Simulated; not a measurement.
# Moving the knobs of a GW run on Cs2SnI6 (Fm-3m)

Aim: change settings of a G0W0 run on Cs2SnI6 (Fm-3m) and see what moves.

Calculated with an electronic-structure code; G0W0 on PBE, plane waves, PAW.

## 1. The structure

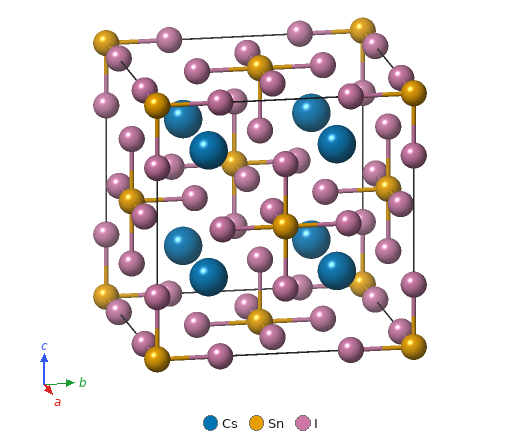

The starting structure, seen slightly off an axis (caesium blue, tin orange, iodine pink). This picture shows the conventional cell, with its axes. Some periodic images of atoms are drawn too.

The cell and positions come from the Crystallography Open Database and are kept as given unless a step says otherwise. Spin-orbit coupling is left out unless a step names it. The default PAW set here is soft_2. Its files were made with PBE.

## 2. The base run: 2×2×2 mesh, 478 empty bands, screening to 66 eV

G0W0 replaces the xc potential by the self-energy, built once from these orbitals. Only a window of levels is corrected, while the sums run over the empty bands that the input names.

Contents of input.yaml:

```yaml
crystal:
  lattice:
    - [0.0, 5.8138, 5.8138]
    - [5.8138, 0.0, 5.8138]
    - [5.8138, 5.8138, 0.0]
  atoms:
    - { symbol: Cs, position: [0.25, 0.25, 0.25] }
    - { symbol: Cs, position: [0.75, 0.75, 0.75] }
    - { symbol: Sn, position: [0.0, 0.0, 0.0] }
    - { symbol: I, position: [0.75464, 0.24536, 0.24536] }
    - { symbol: I, position: [0.24536, 0.75464, 0.24536] }
    - { symbol: I, position: [0.24536, 0.75464, 0.75464] }
    - { symbol: I, position: [0.75464, 0.24536, 0.75464] }
    - { symbol: I, position: [0.24536, 0.24536, 0.75464] }
    - { symbol: I, position: [0.75464, 0.75464, 0.24536] }
kpoints:
  mp_grid: { grid: [2, 2, 2] }
hamiltonian:
  xc: pbe
scf:
  occupations: { method: fixed }
gw:
  n_empty_bands: 478
  ecut_chi: 66
  qp_bands: [v3, c3]
  qp_kpoints: band_edges
  screening: { model: contour_deformation }
```

The run is started by

```sh
dft run input.yaml --threads 3 --pin off --max-ram 64512MiB --backend cuda --events-out ev --progress --plain --runs-dir out --devices 1 --max-vram 24GiB  # rebuilt from the run's record
```

Numbers of over 12 decimals in the logs are rounded to 6 here.

Log:

```text
GPUs: using 1 of 1 available (devices: 1).
Engine: dft, x86_64-unknown-linux-gnu
Pseudopotentials: kind: paw
Pseudopotential: Cs, paw, valence charge 9, recommended cutoff 420 eV (normal), Cs.paw
Pseudopotential: Sn, paw, valence charge 14, recommended cutoff 420 eV (normal), Sn.paw
Pseudopotential: I, paw, valence charge 17, recommended cutoff 420 eV (normal), I.paw
Functional definition: PBE
  parameter kappa = 0.804
  parameter beta = 0.066725
  exchange = pbe_x(kappa = kappa, mu = beta*pi^2/3)
  correlation = pbe_c(beta = beta)
device memory: the entry about to start is reckoned to put 4.9 GiB on a device that reports 71.1 GiB free (of which the cap on the GPU budget leaves the run 24.0 GiB)
GPU FFT provider: cuFFT
GPU libraries: cuBLAS 13.8.2, cuFFT 12.4.0, cuSOLVER 12.3.4
Crystal: 9 atoms, lattice volume = 393.016 Å³
Basis set: ecut = 420 eV, 7727 PW (Γ)
Bands: 81, of which v1, the nominal top of the filled ones, is band 67 counted from 1 (66 counted from 0)
Symmetry: 48 space group operations
Space group: Fm-3m (ITA 225), of the structure as read, at distance tolerance 7.3e-5 Å
k-points: 3 of 8
Non-local potential: Cs, projectors of the file, l = 0: 3, l = 1: 2, l = 2: 2, l = 3: 2
Non-local potential: Sn, projectors of the file, l = 0: 2, l = 1: 2, l = 2: 2, l = 3: 2
Non-local potential: I, projectors of the file, l = 0: 2, l = 1: 2, l = 2: 2, l = 3: 2
PAW form: soft (Blöchl's): semilocal exchange-correlation on the pseudo side does not see the compensation charge
PAW one-centre angular grid: Cs, 194 points (default); XC on 64 Gauss nodes
PAW one-centre angular grid: Sn, 590 points (default); XC on 64 Gauss nodes
PAW one-centre angular grid: I, 590 points (default); XC on 64 Gauss nodes
Initial density: superposition of atomic densities (neutral atoms: chi_scale 0, normalization atom), corrected by the library's trained network
Initial wavefunctions: pseudopotential atomic-orbital guess
GPU buffer pool allocated for 216000 grid points (all kernels)
GPU transforms: local potential and band sums: pruned to the plane-wave sphere, on 54×60×60
Functional: x = pbe(κ = 0.804, μ = 0.219515), c = pbe(β = 0.066725)
SCF iter   1: F=—  HF=-62451.184720 eV  |F-HF|=—  |Δ(HF+E_count)|=         —  Δρ=1.01e-3  dr2=6.95e-3  ethr=1.77e-3  ⟨swp⟩=6.0  Hψ=830  notcnv=0  defer=32
preconditioner: auto → Resta (q_TF=auto, 2.280 Å⁻¹)  ε∞=3.0  [insulator: Δε(μ)=0.173 eV  Ē_g=10.157 eV  n_scr=64 (ndim 8)  ℏωp=14.5 eV  f_vac=0.063  ε∞_Penn≈3.0]
SCF iter   2: F=—  HF=-62451.183735 eV  |F-HF|=—  |Δ(HF+E_count)|=   9.84e-4  Δρ=5.28e-4  dr2=2.20e-3  ethr=5.18e-6  ⟨swp⟩=3.0  Hψ=526  notcnv=0  defer=33
SCF iter   3: F=—  HF=-62451.183655 eV  |F-HF|=—  |Δ(HF+E_count)|=   8.02e-5  Δρ=2.62e-4  dr2=5.64e-4  ethr=1.64e-6  ⟨swp⟩=2.7  Hψ=379  notcnv=0  defer=33
[...]
NSCF: frozen V_eff on 3 k-points
G₀W₀ screening: q 1/3
[... further progress lines ...]
device memory: the entry about to start is reckoned to put 1.4 GiB on a device that reports 70.4 GiB free (of which the cap on the GPU budget leaves the run 24.0 GiB)
NSCF: frozen V_eff on 1 k-points
device memory: the entry about to start is reckoned to put 1.4 GiB on a device that reports 70.4 GiB free (of which the cap on the GPU budget leaves the run 24.0 GiB)
NSCF: frozen V_eff on 1 k-points
SCF converged after 7 iterations
Free energy (F): -62451.183874 eV
Harris-Foulkes:  -62451.183874 eV  (|F-HF|=1.14e-8)
Internal energy: -62451.183874 eV  (E = F + TS)
E sigma→0 (E₀):  -62451.183874 eV
Fermi energy:    4.690646 eV
--- Per-component energies (eV) ---
  E_band       = -2579.650922
  E_kinetic    = 1607.201521
  E_local      = -15393.346087  (includes V_loc(G=0)·N_el)
  E_nonlocal   = -515.021645
  E_hartree    = 7872.837157
  E_xc         = -1498.969820
  E_vxc        = -1120.068205  (∫ρ·V_xc dr)
  E_paw        = -43172.479153  (= ΣΔE_a)
  E_vpaw       = -2904.108321  (= ΣTr[D̂ρ^β])
  E_aug_tail   = -0.000127  (compensation charges beyond the density's cutoff)
  E_ewald      = -11351.405722
  E_smearing   = -0.000000  (= −TS)
  E_closure    = 0.000000  (closes the sum)
  Σ components = -62451.183874   (vs F -62451.183874, Δ=0.00e0)
--- Band table (eV) ---
  k-point 0: bands = [... 63 lower, 4.2137, 4.6906, 4.6906, 4.6906, 4.8331, 8.7208, 8.7208, 8.7208, ... 10 higher]
  k-point 1: bands = [... 63 lower, 4.2234, 4.3105, 4.4010, 4.4010, 5.8138, 8.1724, 9.8307, 9.8307, ... 10 higher]
  k-point 2: bands = [... 63 lower, 3.9764, 3.9764, 4.0498, 4.6622, 6.1632, 9.2347, 9.2347, 9.4026, ... 10 higher]
--- G₀W₀: contour deformation, 8 samples at zero and on the imaginary axis and 2 off it, 8 q-points, 478 empty bands' worth ---
  eigenvalues of the whole cell's RPA ε∞ on this k-mesh (on a slab, of 1 + 4πα/V) = 11.5401, 11.5401, 11.5401; static W/v taken at q = 0 is 0.086654
  gw.qp_kpoints: band_edges: 3 of 3 stored k-points solved, in 1 pass; an edge of the gap read off the rows below is read off those points alone
    ik  band        ε_KS         Σx   Σc(E_QP)       V_xc       Z   E_QP_lin       E_QP  E_QP is
     0    65      4.6906   -17.8746     2.5005   -14.8734  0.6684     4.1264     4.1900  root
     0    66      4.6906   -17.8746     2.5005   -14.8734  0.6684     4.1264     4.1900  root
     0    67      4.6906   -17.8746     2.5005   -14.8734  0.6684     4.1264     4.1900  root
     0    68      4.8331   -10.3356    -2.6701   -13.3544  0.6798     5.2032     5.1818  root
     0    69      8.7208    -7.6863    -3.8335   -11.9487  0.6895     9.1909     9.1496  root
     0    70      8.7208    -7.6863    -3.8335   -11.9487  0.6895     9.1909     9.1496  root
     1    65      4.3105   -17.4820     2.6125   -14.3359  0.6677     3.6947     3.7769  root
     1    66      4.4010   -17.6051     2.3675   -14.7741  0.6656     3.8857     3.9375  root
[...]
2    67      4.6622   -17.7846     2.4921   -14.7907  0.6683     4.0962     4.1604  root
     2    68      6.1632   -11.6869    -3.0140   -15.1930  0.6783     6.7143     6.6554  root
     2    69      9.2347    -8.1777    -4.0507   -12.7020  0.6771     9.7631     9.7082  root
     2    70      9.2347    -8.1777    -4.0507   -12.7020  0.6771     9.7631     9.7082  root
```

Wall time 10 s (1 × NVIDIA H100 80GB HBM3 (shared by 3 runs) with 3 threads of AMD EPYC 7R13 (Zen 3), shared host); peak memory 1.7 GiB.

Numbers from this step:

```yaml
bands_summed: 545
rpa_eps_infinity_on_this_mesh_eigenvalues: 11.54, 11.54, 11.54
plane_waves_in_the_screening_matrix: 531
q_points_in_the_mesh: 8
g0w0_gap_on_the_mesh: 0.9918 eV
k_of_the_valence_top: 0, 0, 0
k_of_the_conduction_bottom: 0, 0, 0
starting_gap_on_the_mesh: 0.1424 eV
z_at_the_valence_top: 0.6684
z_at_the_conduction_bottom: 0.6798
least_direct_g0w0_gap_on_the_computed_points: 0.9918 eV
```

The gap on the mesh goes from 0.14 eV to 0.99 eV, a correction of +0.85 eV. Between the two edge states, bare exchange in place of the xc potential would open the gap by 6.02 eV, and correlation takes back 5.17 eV.

## 3. Variant: static remainder

This step: G0W0 on PBE, plane waves, norm-conserving pseudopotentials.

Changes to input.yaml since step 2:

```diff
@@ -19,2 +19,3 @@
   xc: pbe
+  pseudopotentials: { kind: nc }
 scf:
@@ -22,4 +23,4 @@
 gw:
-  n_empty_bands: 478
-  ecut_chi: 66
+  n_empty_bands: 414
+  ecut_chi: 100
   qp_bands: [v3, c3]
@@ -27 +28,2 @@
   screening: { model: contour_deformation }
+  static_remainder: true
```

Log:

```text
Warning: gw takes pair_densities: pseudo, which can misplace gaps by tens of per cent, since gw.static_remainder lacks the terms of the atoms
GPUs: using 1 of 1 available (devices: 1).
[...]
GPU FFT provider: cuFFT
GPU libraries: cuBLAS 13.8.2, cuFFT 12.4.0, cuSOLVER 12.3.4
Crystal: 9 atoms, lattice volume = 393.016 Å³
Basis set: ecut = 979.609905 eV, 27317 PW (Γ)
Bands: 46, of which v1, the nominal top of the filled ones, is band 37 counted from 1 (36 counted from 0)
Symmetry: 48 space group operations
[...]
k-points: 3 of 8
[...]
GPU buffer pool allocated for 729000 grid points (all kernels)
[...]
SCF iter   1: F=—  HF=-5601.008273 eV  |F-HF|=—  |Δ(HF+E_count)|=         —  Δρ=1.98e-2  dr2=4.26e0  ethr=3.10e-3  ⟨swp⟩=9.0  Hψ=827  notcnv=0  defer=20
[...]
SCF iter   8: F=-5598.926533 eV  HF=-5598.926533 eV  |F-HF|=1.68e-7  |Δ(HF+E_count)|=   3.24e-6  Δρ=3.81e-6  dr2=8.71e-8  ethr=1.35e-10  ⟨swp⟩=28.0  Hψ=1504  notcnv=0
SCF 1 converged in 8 iterations: F = -5598.926533 eV  dr2 = 8.71e-8
[...]
NSCF: frozen V_eff on 3 k-points
[...]
G₀W₀ screening: q 1/3
[... further progress lines ...]
[...]
SCF converged after 8 iterations
Free energy (F): -5598.926533 eV
[...]
Internal energy: -5598.926533 eV  (E = F + TS)
E sigma→0 (E₀):  -5598.926533 eV
Fermi energy:    3.486566 eV
[...]
--- Band table (eV) ---
  k-point 0: bands = [... 33 lower, 3.0078, 3.4866, 3.4866, 3.4866, 3.6231, 7.5158, 7.5158, 7.5158, ... 5 higher]
  k-point 1: bands = [... 33 lower, 3.0173, 3.1057, 3.1951, 3.1951, 4.6042, 6.9686, 8.6266, 8.6266, ... 5 higher]
  k-point 2: bands = [... 33 lower, 2.7701, 2.7701, 2.8401, 3.4581, 4.9539, 8.0304, 8.0304, 8.1963, ... 5 higher]
[...]
static-remainder magnitude (band-truncation diagnostic): 0.6391 eV
[...]
`?` marks the rows in doubt; gw_qp.tsv's column doubts and the gw_qp event give each row's grounds
[...]
0    35      3.4866   -14.5065     2.3431   -11.4933  0.6630     2.6473     2.8165  root ?
     0    36      3.4866   -14.5065     2.3431   -11.4933  0.6630     2.6473     2.8165  root ?
     0    37      3.4866   -14.5065     2.3431   -11.4933  0.6630     2.6473     2.8165  root ?
     0    38      3.6231    -7.3978    -2.8788   -10.4780  0.6747     3.8299     3.8244  root
     0    39      7.5158    -5.3407    -4.0492    -9.6957  0.6860     7.8389     7.8215  root
     0    40      7.5158    -5.3407    -4.0492    -9.6957  0.6860     7.8389     7.8215  root
     1    35      3.1057   -14.3391     2.4722   -11.1874  0.6615     2.2423     2.4262  root ?
     1    36      3.1951   -14.2728     2.1976   -11.4438  0.6597     2.4269     2.5637  root ?
     1    37      3.1951   -14.2728     2.1976   -11.4438  0.6597     2.4269     2.5637  root ?
     1    38      4.6042    -7.8175    -3.1510   -11.2343  0.6762     4.8817     4.8700  root
     1    39      6.9686    -5.1803    -3.9352    -9.3819  0.6902     7.2474     7.2351  root
     1    40      8.6266    -6.0866    -4.5871   -11.0907  0.6603     9.0832     9.0436  root
     2    35      2.7701   -14.1654     2.4184   -11.0925  0.6506     1.9648     2.1156  root ?
     2    36      2.8401   -13.9892     1.7702   -11.7200  0.6539     2.2737     2.3411  root
     2    37      3.4581   -14.4505     2.3364   -11.4445  0.6628     2.6201     2.7885  root ?
     2    38      4.9539    -8.0742    -3.2595   -11.6262  0.6733     5.2614     5.2463  root
     2    39      8.0304    -5.6276    -4.3113   -10.3028  0.6733     8.4216     8.3944  root
     2    40      8.0304    -5.6276    -4.3113   -10.3028  0.6733     8.4216     8.3944  root
```

The job ended after 8.6 s (1 × NVIDIA H100 80GB HBM3 (shared by 3 runs) with 3 threads; peak memory 2.4 GiB; 13 s of CPU time).

Against the base:

| setting | base | variant |
| --- | --- | --- |
| files | default PAW | norm-conserving |
| empty bands | 478 | 414 |
| screening cutoff (eV) | 66 | 100 |
| static remainder | - | true |

| quantity | variant | base |
| --- | --- | --- |
| starting gap on the mesh | 0.137 | 0.142 |
| G0W0 gap on the mesh | 1.008 | 0.992 |
| least direct G0W0 gap on the computed points | 1.008 | 0.992 |
| Z at the valence top | 0.663 | 0.668 |
| Z at the conduction bottom | 0.675 | 0.680 |

## 4. What came out

```
base             : 0.99 eV, 10 s
static remainder : 1.01 eV, 8.6 s
```

**Reading.** Static remainder: the gap moves by +0.02 eV (the plane-wave cutoff goes from 420 to 979.61 eV); such settings are too crude to quote. The variant differs from the base in files, empty bands, screening cutoff and static remainder together, so the change can't be laid to one of them. This option needs pseudo pair densities, which the log warns can misplace gaps. All runs here use a coarse mesh and modest cutoffs; they test settings and are not final values. The 2×2×2 mesh is coarse for this cell (its supercell is 16 Å along the shortest edge). The RPA ε∞ on it, from the PBE start, is 11.54; such meshes misread the long-range screening, most where the gap is narrow. The many-body steps are scalar-relativistic: spin-orbit coupling is not in them.

[Paths, hosts, dates, memory and timing lines, banners, echoed tables and standing remarks are left out of the program output.]

[Logs are printed without paths, hosts, clocks, repeated set-up lines and the standing remarks that a program may print on its own settings, such as how far it seeks lower states.]

[Runs of the session that timed out or met a known fault of the program may be left out.]

[Cells called generated may have been cut or substituted from an entry of the Crystallography Open Database or the Materials Project.]

[Hosts, paths, dates, database ids (printed as entryN), source tags and the programs' standing remarks are cut or masked in the printed files.]
